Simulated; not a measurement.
# CH4Al2: reading failed and doubtful runs

3 inputs were typed for CH4Al2. Each is run as it stands; the log then has to tell whether the result can be used.

Method: the settings change from run to run; program: unnamed code, Gaussian basis.

1 further run of the same task is left out (it didn't finish).

### Step 1. The molecule

The structure was relaxed beforehand with PBE0-D4 in a triple-zeta def2 set.

SMILES `[CH2]1[AlH][AlH]1`, 7 atoms, charge 0, spin multiplicity 1.

Atoms are counted from 1 here; the program's logs count them from 0.

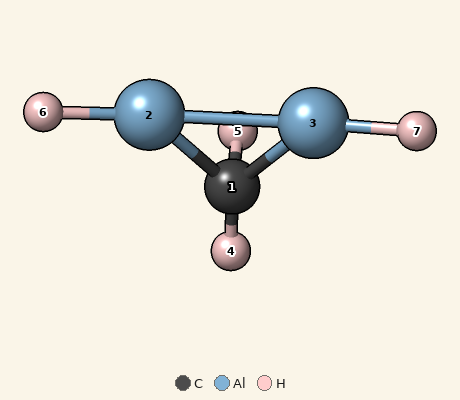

The structure; carbon dark grey, aluminium light blue, hydrogen pink; atoms are numbered from 1 in the order of the file.

### Step 2. Attempt 1

Contents of in.yaml:

```yaml
crystal:
  periodic: [false, false, false]
  atoms:
    - {symbol: C, position_ang: [-1.455675, -0.261144, -0.909543]}
    - {symbol: Al, position_ang: [0.160336, 2.012211, 2.373941]}
    - {symbol: Al, position_ang: [2.549152, -1.805496, -0.542654]}
    - {symbol: H, position_ang: [-3.602417, -1.086854, -1.587804]}
    - {symbol: H, position_ang: [-0.723602, 1.449395, -2.544458]}
    - {symbol: H, position_ang: [-1.114214, 4.116176, 4.871294]}
    - {symbol: H, position_ang: [4.321060, -4.573670, -1.761533]}
basis:
  gaussian: {orbitals: def2-TZVPP, point_charges: [{charge: -1.00, position_ang: [6.854, 0.413, 0.410]}]}
magnetization: {spin_polarized: true, initial_magnetization: 2}
hamiltonian: {xc: {name: LC-wPBE}}
scf: {lower_state_search: light}
```

Launch:

```console
dft run in.yaml --threads 2 --pin off --events-out ev --progress --plain --max-ram 4352MiB
```

The program printed:

```text
Functional definition: LC-wPBE
  name "LC-wPBE"
  cite "Vydrov & Scuseria, J. Chem. Phys. 125, 234109 (2006) doi:10.1063/1.2409292"
  cite "Heyd & Scuseria, J. Chem. Phys. 120, 7274 (2004) doi:10.1063/1.1668634"
  cite "Ernzerhof & Perdew, J. Chem. Phys. 109, 3313 (1998) doi:10.1063/1.476928"
  cite "Perdew, Burke & Ernzerhof, Phys. Rev. Lett. 77, 3865 (1996) doi:10.1103/PhysRevLett.77.3865"
  parent pbe
  parameter omega = 0.4/bohr
  exchange = pbe_x_sr(omega) + exact_x_lr(omega)
  correlation = pbe_c
954 factors; their error is unknown
358 factors; integrals over basis functions are off by at most 8.0e-5 eV
mean field evaluation 1: about -14265.2961 eV, gradient 1.4e1 eV
mean field evaluation 2: about -14254.0986 eV, gradient 1.9e1 eV
mean field evaluation 4: about -14268.4199 eV, gradient 2.8e0 eV
mean field evaluation 8: about -14268.6436 eV, gradient 1.2e0 eV
mean field evaluation 16: about -14270.2714 eV, gradient 2.9e0 eV
mean field evaluation 32: about -14255.5050 eV, gradient 3.3e1 eV
mean field evaluation 64: about -14270.5471 eV, gradient 1.2e-1 eV
mean field evaluation 96: about -14270.5463 eV, gradient 1.1e-4 eV
mean field evaluation 128: about -14270.3193 eV, gradient 4.4e-2 eV
mean field evaluation 160: about -14267.4865 eV, gradient 8.5e0 eV
mean field evaluation 192: about -14269.7698 eV, gradient 6.4e-1 eV
mean field evaluation 224: about -14270.1881 eV, gradient 4.1e-3 eV
mean field -14270.57415648 eV, -524.4339273082 hartree, gradient 1.5e-5 eV, S^2 4.316166; 12 other end points of the search recorded, 0 dependent functions left out
reference -14270.57415650 eV, -524.4339273087 hartree; 19, 17 occupied and 152, 154 virtual orbitals, 954 factors
Total energy: -14270.57415650 eV, -524.4339273087 hartree
```

It took 53 s on 2 threads of Arm Neoverse V1, shared host; peak memory 0.41 GiB.

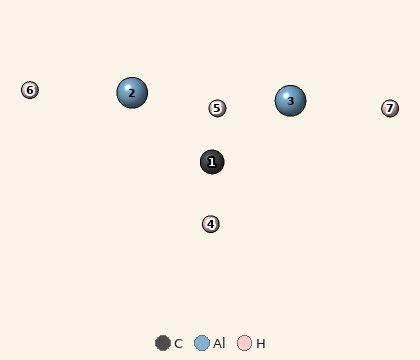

The geometry of this input.

**Diagnosis.** The run converged, but a converged run isn't a right one. The geometry is stretched to more than twice its size. The shortest distance is 2.40 Å (C1–H4), against 1.09 Å in the relaxed molecule. It also asks for charge 0 and multiplicity 3, another species or state than the molecule above. Its energy is no property of the relaxed molecule. To mend it, use the relaxed coordinates, and remove the point charge, and set charge and spin to those of the species named.

### Step 3. Attempt 2

Contents of in.yaml:

```yaml
crystal:
  periodic: [false, false, false]
  atoms:
    - {symbol: C, position_ang: [-0.397002, -0.071221, -0.289400]}
    - {symbol: Al, position_ang: [0.043728, 0.548785, 0.755345]}
    - {symbol: Al, position_ang: [0.811094, -0.574476, -0.147997]}
    - {symbol: H, position_ang: [-0.982477, -0.296415, -0.433037]}
    - {symbol: H, position_ang: [-0.197346, 0.461171, -0.693943]}
    - {symbol: H, position_ang: [-0.303877, 1.309692, 1.328535]}
    - {symbol: H, position_ang: [1.178471, -1.455259, -0.480418]}
basis:
  gaussian: {orbitals: aug-pcseg-2}
hamiltonian: {xc: {name: PBE-QIDH}}
output: {forces: true}
```

The command is unchanged.

The program printed:

```text
Functional definition: PBE-QIDH
  name "PBE-QIDH"
  cite "Brémond, Sancho-García, Pérez-Jiménez & Adamo, J. Chem. Phys. 141, 031101 (2014) doi:10.1063/1.4890314"
  cite "Perdew, Burke & Ernzerhof, Phys. Rev. Lett. 77, 3865 (1996) doi:10.1103/PhysRevLett.77.3865"
  parameter a = 3^(-1/3)
  parameter c = 1/3
  exchange = (1 - a)*pbe_x + a*exact_x
  correlation = (1 - c)*pbe_c + c*(mp2_os + mp2_ss)
1443 factors; integrals over basis functions are off by at most 9.1e-4 eV
mean field evaluation 1: about -14214.0593 eV, gradient 9.8e1 eV
mean field evaluation 2: about -14214.2365 eV, gradient 9.7e1 eV
mean field evaluation 4: about -14230.1713 eV, gradient 7.4e0 eV
mean field evaluation 8: about -14230.3152 eV, gradient 2.7e-1 eV
mean field evaluation 16: about -14230.3156 eV, gradient 2.7e-4 eV
mean field -14230.31560358 eV, -522.9544527770 hartree, gradient 3.9e-6 eV, S^2 0.000000; 0 other end points of the search recorded, 0 dependent functions left out; unrestricted orbitals would lower it
11 core orbitals not correlated: weight in the atoms' cores, before any rotation towards them, 0.997 or more for the frozen orbitals, at most 0.001 for the correlated occupied ones
reference -14230.31562000 eV, -522.9544533808 hartree; 7, 7 occupied and 220, 220 virtual orbitals, 1443 factors
second order -10.31544482 eV of doubles, -0.00000000 eV of singles
the calculation of the forces begins
Total energy: -14233.75410161 eV, -523.0808152491 hartree
Atom 0 at    -0.397002    -0.071221    -0.289400 Å, force    -3.342181   -18.407684     4.755005 eV/Å
Atom 1 at     0.043728     0.548785     0.755345 Å, force    14.332196    15.004222    30.108604 eV/Å
Atom 2 at     0.811094    -0.574476    -0.147997 Å, force    34.572411    -5.549890     1.284205 eV/Å
Atom 3 at    -0.982477    -0.296415    -0.433037 Å, force   -58.439362   -22.136446   -15.855471 eV/Å
Atom 4 at    -0.197346     0.461171    -0.693943 Å, force    12.085708    35.000063   -26.904021 eV/Å
Atom 5 at    -0.303877     1.309692     1.328535 Å, force    -9.975872    21.109652    16.176491 eV/Å
Atom 6 at     1.178471    -1.455259    -0.480418 Å, force    10.767100   -25.019916    -9.564813 eV/Å
Dipole moment:    -0.374787    -0.016870    -0.180856 e Å
```

Run time: 25 s. Hardware: 2 threads of Arm Neoverse V1, shared host; peak memory 0.82 GiB.

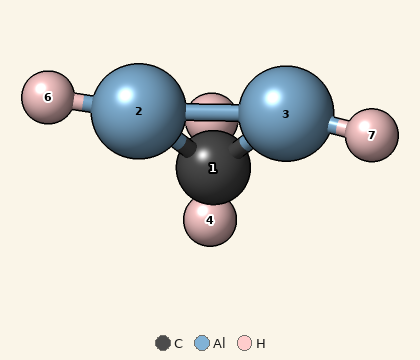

The geometry of this input.

**Diagnosis.** The run converged, but a converged run isn't a right one. The geometry is squeezed well below its size. The shortest distance is 0.64 Å (C1–H4), against 1.09 Å in the relaxed molecule. Its energy is no property of the relaxed molecule. To mend it, use the relaxed coordinates.

### Step 4. Attempt 3

Contents of in.yaml:

```yaml
crystal:
  periodic: [false, false, false]
  atoms:
    - {symbol: C, position_ang: [-0.661670, -0.118702, -0.413429]}
    - {symbol: Al, position_ang: [0.072880, 0.914641, 1.079064]}
    - {symbol: Al, position_ang: [1.158705, -0.820680, -0.246661]}
    - {symbol: H, position_ang: [-1.637462, -0.494025, -0.721729]}
    - {symbol: H, position_ang: [-0.328910, 0.658816, -1.156572]}
    - {symbol: H, position_ang: [-0.506461, 1.870989, 2.214225]}
    - {symbol: H, position_ang: [1.964118, -2.078941, -0.800697]}
basis:
  gaussian: {orbitals: def2-mTZVP}
hamiltonian: {xc: {name: CCSD(T)}}
accuracy: high
scf: {lower_state_search: light}
output: {forces: true}
```

The command is unchanged.

The program printed:

```text
Error: YAML parse error: error: line 13 column 19: hamiltonian.xc: no functional is named "CCSD(T)"; the names, which are not case-sensitive, are SVWN5, SPW92, PBE, PBE0, PBEsol, revPBE, revPBE0, RPBE, rPW86-PBE, HSE06, wPBEh, LC-wPBE, HISS, HF, BLYP, B3LYP, B3LYP5, BHLYP, CAM-B3LYP, r2SCAN, r2SCANh, r2SCAN0, r2SCAN50, B97, wB97, wB97X, wB97X-V, B97M-V, wB97M-V, B2PLYP, B2GP-PLYP, PBE0-DH, PBE-QIDH
  --> <input>:13:19
   |
11 | basis:
12 |   gaussian: {orbitals: def2-mTZVP}
13 | hamiltonian: {xc: {name: CCSD(T)}}
   |                   ^ hamiltonian.xc: no functional is named "CCSD(T)"; the names, which are not case-sensitive, are SVWN5, SPW92, PBE, PBE0, PBEsol, revPBE, revPBE0, RPBE, rPW86-PBE, HSE06, wPBEh, LC-wPBE, HISS, HF, BLYP, B3LYP, B3LYP5, BHLYP, CAM-B3LYP, r2SCAN, r2SCANh, r2SCAN0, r2SCAN50, B97, wB97, wB97X, wB97X-V, B97M-V, wB97M-V, B2PLYP, B2GP-PLYP, PBE0-DH, PBE-QIDH
14 | accuracy: high
15 | scf: {lower_state_search: light}
   |
```

Wall time 0.05 s (2 threads of Arm Neoverse V1, shared host).

Diagnosis: Refused before any calculation. The method's name isn't one that the program takes here. To mend it, set xc to hf, put the coupled-cluster method under correlation, and drop any dispersion key.

### Step 5. How the tries ended

| attempt | level | ended | cause | time |
| --- | --- | --- | --- | --- |
| 1 | LC-wPBE/def2-TZVPP | converged | the geometry is stretched to more than twice its size | 53 s |
| 2 | PBE-QIDH/aug-pcseg-2 | converged | the geometry is squeezed well below its size | 25 s |
| 3 | CCSD(T)/def2-mTZVP | refused | the method's name isn't one that the program takes here | 0.05 s |

**Reading.** 2 converged, 1 refused. A refusal costs next to no computing time. The dangerous case is the input that converges on a wrong geometry, charge, spin, basis or grid: often only a look at the input shows it.
